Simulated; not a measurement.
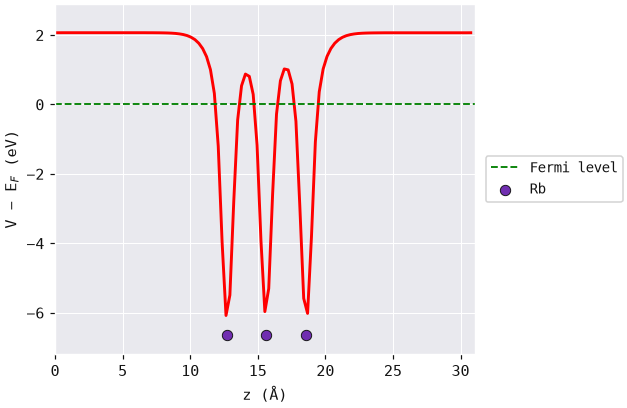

Plane-averaged electrostatic potential energy of an electron across the slab; circles at the bottom mark the heights of the atoms.

Structure: Rb (slab), 3 atoms in the cell.

Computed with an electronic-structure code: DFT PBEsol, scalar-relativistic, plane waves, PAW, no spin polarisation, 7×7×1 k mesh, 420 eV cutoff, Gaussian smearing of 0.1 eV.

Q: Read off the work function of each face.

A: The work function is 2.07 eV, the same on both faces. The two vacuum levels agree, so the slab has no net dipole along its normal.

Q: How thick are slab and vacuum?

A: The outermost atoms are 5.8 Å apart, which leaves 25.2 Å of vacuum in a cell 31.0 Å high.

The PBEsol single point behind this (3 atoms in its input) took 5.8 s (wall time) on 4 threads of Intel Xeon Platinum 8259CL (Skylake/Cascade Lake), with a peak memory of 0.98 GiB. The host was shared, and the program was a development build.
